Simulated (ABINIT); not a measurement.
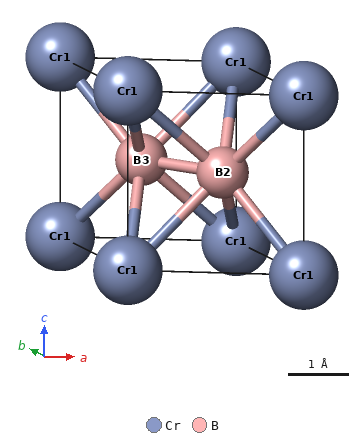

Figure 1. The starting structure (ball-and-stick view of the cell of the calculation, seen slightly off an axis; atoms are numbered from 1 in the order of the input). An atom can appear more than once, as a periodic image. Near neighbours in the periodic cell (some may lie outside the picture): Cr has 12 B at 2.30 Å; B has 3 B at 1.71 Å and 6 Cr at 2.30 Å.

Run report: CrB₂, geometry relaxation (part 1 of 4)

System: CrB₂ (P6/mmm, 3 atoms in the cell).
Method: Kohn-Sham DFT of a periodic cell, LDA, HGH LDA, spin-polarised (ABINIT 10.8.3).

The structure derives from an entry of the Crystallography Open Database.

Output
```
.Version 10.8.3 of ABINIT
 Symmetries : space group P6/m m m (#191); Bravais hP (primitive hexag.)
================================================================================
 Values of the parameters that define the memory need of the present run
     intxc =       0    ionmov =       2      iscf =       7    lmnmax =       6
     lnmax =       6     mgfft =      48  mpssoang =       3    mqgrid =    3001
     natom =       3  nloc_mem =       1    nspden =       2   nspinor =       1
    nsppol =       2      nsym =      24    n1xccc =       0    ntypat =       2
    occopt =       3   xclevel =       1
       mpw =        4678          nfft =       97200          nkpt =          40
================================================================================
================================================================================

--------------------------------------------------------------------------------
------------- Echo of variables that govern the present computation ------------
--------------------------------------------------------------------------------
 -outvars: echo values of preprocessed input variables --------
            acell      1.0000000000E+00  1.0000000000E+00  1.0000000000E+00 Bohr
              amu      5.19961000E+01  1.08110000E+01
          chkprim           0
      chksymtnons           0
          dilatmx      1.08000000E+00
             ecut      6.20000000E+01 Hartree
           ecutsm      5.00000000E-01 Hartree
           ionmov           2
              ixc           7
         kptrlatt        8    0    0      0    8    0      0    0    7
          kptrlen      4.06102144E+01
            natom           3
            nband          11
            ngfft          45      45      48
             nkpt          40
           nspden           2
           nsppol           2
            nstep          80
             nsym          24
            ntime          50
           ntypat           2
           occopt           3
          optcell           2
           prtden           0
        prtebands           0
           prteig           0
            prtwf           0
            rprim      5.6124865901E+00  0.0000000000E+00  0.0000000000E+00
                      -2.8062432951E+00  4.8605559654E+00  0.0000000000E+00
                       0.0000000000E+00  0.0000000000E+00  5.8014592026E+00
          spgroup         191
           spinat      0.0000000000E+00  0.0000000000E+00  3.0000000000E+00
                       0.0000000000E+00  0.0000000000E+00  0.0000000000E+00
                       0.0000000000E+00  0.0000000000E+00  0.0000000000E+00
           tolmxf      2.00000000E-05
           tolsym      1.00000000E-06
           tolvrs      1.00000000E-12
           tsmear      1.83747000E-03 Hartree
            typat      1  2  2
           xangst      0.0000000000E+00  0.0000000000E+00  0.0000000000E+00
                       1.4849999990E+00  8.5736514915E-01  1.5349999990E+00
                      -1.7639131899E-11  1.7147302983E+00  1.5349999990E+00
            xcart      0.0000000000E+00  0.0000000000E+00  0.0000000000E+00
                       2.8062432950E+00  1.6201853218E+00  2.9007296013E+00
                      -3.3333128388E-11  3.2403706436E+00  2.9007296013E+00
             xred      0.0000000000E+00  0.0000000000E+00  0.0000000000E+00
                       6.6666666667E-01  3.3333333333E-01  5.0000000000E-01
                       3.3333333333E-01  6.6666666667E-01  5.0000000000E-01
            znucl       24.00000    5.00000

================================================================================

 chkinp: Checking input parameters for consistency.

================================================================================
== DATASET  1 ==================================================================

--- !DatasetInfo
iteration_state: {dtset: 1, }
dimensions: {natom: 3, nkpt: 40, mband: 11, nsppol: 2, nspinor: 1, nspden: 2, mpw: 4678, }
cutoff_energies: {ecut:  62.0, pawecutdg:  -1.0, }
electrons: {nelect:   1.20000000E+01, charge:   0.00000000E+00, occopt:   3.00000000E+00, tsmear:   1.83747000E-03, }
meta: {optdriver: 0, ionmov: 2, optcell: 2, iscf: 7, paral_kgb: 0, }
...

 Exchange-correlation functional for the present dataset will be:
  LDA: Perdew-Wang 92 LSD fit to Ceperley-Alder data - ixc=7
  J.P.Perdew and Y.Wang, PRB 45, 13244 (1992)

 Real(R)+Recip(G) space primitive vectors, cartesian coordinates (Bohr,Bohr^-1):
 R(1)=  5.6124866  0.0000000  0.0000000  G(1)=  0.1781741  0.1028689  0.0000000
 R(2)= -2.8062433  4.8605560  0.0000000  G(2)=  0.0000000  0.2057378  0.0000000
 R(3)=  0.0000000  0.0000000  5.8014592  G(3)=  0.0000000  0.0000000  0.1723704
 Unit cell volume ucvol=  1.5826268E+02 bohr^3
 Angles (23,13,12)=  9.00000000E+01  9.00000000E+01  1.20000000E+02 degrees

 getcut: wavevector=  0.0000  0.0000  0.0000  ngfft=  45  45  48
         ecut(hartree)=     72.317   => boxcut(ratio)=   2.04792

--- Pseudopotential description ------------------------------------------------
- pspini: atom type   1  psp file is ./Cr.hgh
  24.00000   6.00000     10605                znucl, zion, pspdat
    3    1    2    0      2001   0.00000      pspcod,pspxc,lmax,lloc,mmax,r2well

 pspatm : COMMENT -
  the projectors are not normalized,
  so that the KB energies are not consistent with
  definition in PRB44, 8503 (1991).
  However, this does not influence the results obtained hereafter.

- pspini: atom type   2  psp file is ./B.hgh
   5.00000   3.00000     10605                znucl, zion, pspdat
    3    1    1    0      2001   0.00000      pspcod,pspxc,lmax,lloc,mmax,r2well

 pspatm : COMMENT -
  the projectors are not normalized,
  so that the KB energies are not consistent with
  definition in PRB44, 8503 (1991).
  However, this does not influence the results obtained hereafter.

   1.84466773E+02                                ecore*ucvol(ha*bohr**3)
--------------------------------------------------------------------------------

================================================================================

=== [ionmov= 2] Broyden-Fletcher-Goldfarb-Shanno method (forces)
================================================================================

--- Iteration: ( 1/50) Internal Cycle: (1/1)
--------------------------------------------------------------------------------

---SELF-CONSISTENT-FIELD CONVERGENCE--------------------------------------------

--- !BeginCycle
iteration_state: {dtset: 1, itime: 1, icycle: 1, }
solver: {iscf: 7, nstep: 80, nline: 4, wfoptalg: 0, }
tolerances: {tolvrs: 1.00E-12, }
...

     iter   Etot(hartree)      deltaE(h)  residm     vres2   difmagsph maxmagsph
 ETOT  1  -14.946099493571    -1.495E+01 4.001E-01 9.246E+03 2.114E+00 2.114E+00
 ETOT  2  -14.236733994600     7.094E-01 3.159E-02 3.097E+04 1.416E+00 6.980E-01
 ETOT  3  -15.649014862401    -1.412E+00 2.684E-01 8.360E+01 1.424E+00 2.122E+00
 ETOT  4  -15.663085385846    -1.407E-02 2.092E-02 2.553E+01 2.658E-01 2.388E+00
 ETOT  5  -15.667607236582    -4.522E-03 5.017E-03 2.795E+01 2.406E-01 2.629E+00
 ETOT  6  -15.670823204945    -3.216E-03 3.559E-03 2.422E+00 2.365E-01 2.865E+00
 ETOT  7  -15.670943356272    -1.202E-04 3.737E-03 2.661E-01 1.185E-02 2.877E+00
 ETOT  8  -15.670972653893    -2.930E-05 3.663E-03 1.386E-02 2.422E-02 2.901E+00
 ETOT  9  -15.670972906586    -2.527E-07 2.152E-03 3.257E-03 2.270E-03 2.899E+00
 ETOT 10  -15.670973284455    -3.779E-07 1.193E-03 3.783E-05 2.698E-03 2.902E+00
 ETOT 11  -15.670973286080    -1.624E-09 3.916E-04 6.324E-06 2.152E-05 2.902E+00
 ETOT 12  -15.670973286159    -7.977E-11 3.863E-04 6.576E-07 5.342E-05 2.902E+00
 ETOT 13  -15.670973286294    -1.344E-10 1.469E-04 6.424E-08 6.192E-05 2.902E+00
 ETOT 14  -15.670973286297    -3.277E-12 1.513E-04 6.495E-11 2.284E-06 2.902E+00
 ETOT 15  -15.670973286297    -1.599E-14 5.299E-05 1.274E-11 4.032E-07 2.902E+00
 ETOT 16  -15.670973286297     2.274E-13 7.993E-05 6.796E-15 4.074E-09 2.902E+00

 At SCF step   16       vres2   =  6.80E-15 < tolvrs=  1.00E-12 =>converged.

 Cartesian components of stress tensor (hartree/bohr^3)
  sigma(1 1)= -2.79223036E-04  sigma(3 2)=  0.00000000E+00
  sigma(2 2)= -2.79223036E-04  sigma(3 1)=  0.00000000E+00
  sigma(3 3)= -4.36755109E-04  sigma(2 1)=  7.28903664E-14

--- !ResultsGS
iteration_state: {dtset: 1, itime: 1, icycle: 1, }
comment   : Summary of ground state results
lattice_vectors:
- [  5.6124866,   0.0000000,   0.0000000, ]
- [ -2.8062433,   4.8605560,   0.0000000, ]
- [  0.0000000,   0.0000000,   5.8014592, ]
lattice_lengths: [   5.61249,    5.61249,    5.80146, ]
lattice_angles: [ 90.000,  90.000, 120.000, ] # degrees, (23, 13, 12)
lattice_volume:   1.5826268E+02
convergence: {deltae:  2.274E-13, res2:  6.796E-15, residm:  7.993E-05, diffor: null, }
etotal    :  -1.56709733E+01
entropy   :   0.00000000E+00
fermie    :   3.82723409E-01
cartesian_stress_tensor: # hartree/bohr^3
- [ -2.79223036E-04,   7.28903664E-14,   0.00000000E+00, ]
- [  7.28903664E-14,  -2.79223036E-04,   0.00000000E+00, ]
- [  0.00000000E+00,   0.00000000E+00,  -4.36755109E-04, ]
pressure_GPa:   9.7599E+00
xred      :
- [  0.0000E+00,   0.0000E+00,   0.0000E+00, Cr]
- [  6.6667E-01,   3.3333E-01,   5.0000E-01,  B]
- [  3.3333E-01,   6.6667E-01,   5.0000E-01,  B]
cartesian_forces: # hartree/bohr
- [  1.59919920E-29,   9.23298090E-30,  -0.00000000E+00, ]
- [ -7.99599601E-30,  -3.23154331E-29,  -0.00000000E+00, ]
- [ -7.99599601E-30,   2.30824522E-29,  -0.00000000E+00, ]
force_length_stats: {min:   1.84659618E-29, max:   3.32899861E-29, mean:   2.53947064E-29, }
...

 Integrated electronic and magnetization densities in atomic spheres:
 ------------------------------------------------------------------------------------------------------------
 Radius=ratsph(iatom), smearing ratsm=  0.0000. Diff(up-dn)=approximate z local magnetic moment.
    Atom    Radius    up_density   dn_density  Total(up+dn)  Diff(up-dn)
    1 Cr   2.00000     3.488745     0.587013      4.075758     2.901732
    2  B   2.00000     1.356934     1.549851      2.906785    -0.192916
    3  B   2.00000     1.356934     1.549851      2.906785    -0.192916
 ------------------------------------------------------------------------------------------------------------
  Sum:                 6.202613     3.686714      9.889327     2.515899
 Total magnetization (from the atomic spheres):                2.515899
 Total magnetization (exact up - dn):                          2.754483

---OUTPUT-----------------------------------------------------------------------

 Cartesian coordinates (xcart) [bohr]
  0.00000000000000E+00  0.00000000000000E+00  0.00000000000000E+00
  2.80624329503333E+00  1.62018532180000E+00  2.90072960130000E+00
 -3.33331283876178E-11  3.24037064360000E+00  2.90072960130000E+00
 Reduced coordinates (xred)
  0.00000000000000E+00  0.00000000000000E+00  0.00000000000000E+00
  6.66666666666667E-01  3.33333333333333E-01  5.00000000000000E-01
  3.33333333333333E-01  6.66666666666667E-01  5.00000000000000E-01
 Cartesian forces (fcart) [Ha/bohr]; max,rms= 3.23154E-29 1.50774E-29 (free atoms)
  1.59919920218845E-29  9.23298089892745E-30 -0.00000000000000E+00
 -7.99599601094225E-30 -3.23154331457525E-29 -0.00000000000000E+00
 -7.99599601094225E-30  2.30824522468251E-29 -0.00000000000000E+00
 Gradient of E wrt nuclear positions in reduced coordinates (gred)
 -8.97548407718129E-29 -7.39120160329437E-45 -0.00000000000000E+00
  4.48774203859064E-29  1.34632261157719E-28  0.00000000000000E+00
  4.48774203859064E-29 -1.34632261157719E-28 -0.00000000000000E+00
 Scale of Primitive Cell (acell) [bohr]
  1.00000000000000E+00  1.00000000000000E+00  1.00000000000000E+00
 Real space primitive translations (rprimd) [bohr]
  5.61248659010000E+00  0.00000000000000E+00  0.00000000000000E+00
 -2.80624329510000E+00  4.86055596540000E+00  0.00000000000000E+00
  0.00000000000000E+00  0.00000000000000E+00  5.80145920260000E+00
 Unitary Cell Volume (ucvol) [Bohr^3]=  1.58262676784821E+02
 Angles (23,13,12)= [degrees]
  9.00000000000000E+01  9.00000000000000E+01  1.20000000000575E+02
 Lengths [Bohr]
  5.61248659010000E+00  5.61248659010240E+00  5.80145920260000E+00
 Stress tensor in cartesian coordinates (strten) [Ha/bohr^3]
 -2.79223035977475E-04  7.28903663717819E-14  0.00000000000000E+00
  7.28903663717819E-14 -2.79223035901379E-04  0.00000000000000E+00
  0.00000000000000E+00  0.00000000000000E+00 -4.36755109125480E-04
 Total energy (etotal) [Ha]= -1.56709732862969E+01

--- Iteration: ( 2/50) Internal Cycle: (1/1)
--------------------------------------------------------------------------------

---SELF-CONSISTENT-FIELD CONVERGENCE--------------------------------------------

--- !BeginCycle
iteration_state: {dtset: 1, itime: 2, icycle: 1, }
solver: {iscf: 7, nstep: 80, nline: 4, wfoptalg: 0, }
tolerances: {tolvrs: 1.00E-12, }
...

     iter   Etot(hartree)      deltaE(h)  residm     vres2   difmagsph maxmagsph
 ETOT  1  -15.671139077585    -1.567E+01 5.341E-05 1.868E+01 2.907E+00 2.907E+00
 ETOT  2  -15.669653968021     1.485E-03 1.315E-04 5.740E+01 1.001E-01 3.007E+00
 ETOT  3  -15.672141167982    -2.487E-03 2.090E-04 1.199E-01 4.604E-02 2.961E+00
 ETOT  4  -15.672147008251    -5.840E-06 1.262E-04 3.756E-02 3.494E-03 2.965E+00
 ETOT  5  -15.672149325700    -2.317E-06 2.387E-04 8.712E-03 4.064E-03 2.969E+00
 ETOT  6  -15.672149854200    -5.285E-07 1.524E-04 7.956E-05 1.974E-03 2.971E+00
 ETOT  7  -15.672149862537    -8.337E-09 2.677E-04 2.252E-06 3.097E-04 2.971E+00
 ETOT  8  -15.672149862694    -1.565E-10 1.622E-04 1.586E-08 2.458E-05 2.971E+00
 ETOT  9  -15.672149862695    -9.983E-13 2.682E-04 9.602E-10 1.524E-06 2.971E+00
 ETOT 10  -15.672149862695     1.652E-13 1.582E-04 6.065E-11 3.403E-07 2.971E+00
 ETOT 11  -15.672149862695    -1.226E-13 2.461E-04 4.393E-12 1.051E-08 2.971E+00
 ETOT 12  -15.672149862695     1.457E-13 1.445E-04 4.082E-14 2.473E-08 2.971E+00

 At SCF step   12       vres2   =  4.08E-14 < tolvrs=  1.00E-12 =>converged.

 Cartesian components of stress tensor (hartree/bohr^3)
  sigma(1 1)= -6.96922905E-05  sigma(3 2)=  0.00000000E+00
  sigma(2 2)= -6.96922904E-05  sigma(3 1)=  0.00000000E+00
  sigma(3 3)= -2.57489700E-04  sigma(2 1)=  7.06779172E-14
```

Cost: the LDA cell relaxation behind this (3 atoms in its input) needed 4.2 min of wall time on 4 MPI ranks of Arm Neoverse V1. The command was `mpirun --bind-to none -np 4 abinit run.abi > log 2>&1`. The host was shared, so the time is rough.
